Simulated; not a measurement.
# In₀.₂₅Ga₀.₇₅Sb₀.₈₁₂As₀.₁₈₈: bonds in an alloy

A zinc-blende alloy, In₀.₂₅Ga₀.₇₅Sb₀.₈₁₂As₀.₁₈₈, in a cell of 32 atoms, relaxed to a mean lattice constant of 6.232 Å. Computed with PBE (a plane-wave cutoff of 420 eV and 3 × 2 × 2 k-points). The mixed sites were filled at random, and cell and atoms were relaxed.

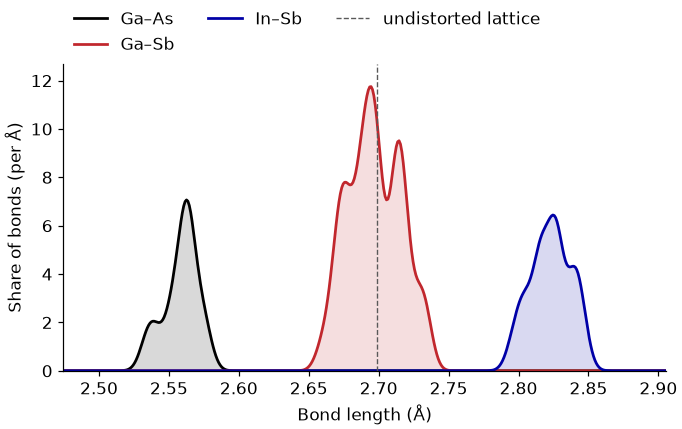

Ga–As bonds average 2.559 Å, Ga–Sb bonds 2.697 Å and In–Sb bonds 2.823 Å. On the undistorted lattice of this size all of them would measure 2.699 Å (dashed). Diffraction measures that mean lattice, while each kind of bond stays nearer to its own length. The curves are smoothed by 0.006 Å.

The run (cell relaxation, PBE, In4Ga12Sb13As3, 32 atoms, k-mesh 3×2×2, cutoff 420 eV) took 3 min on 8 threads of Arm Neoverse V2, shared host.
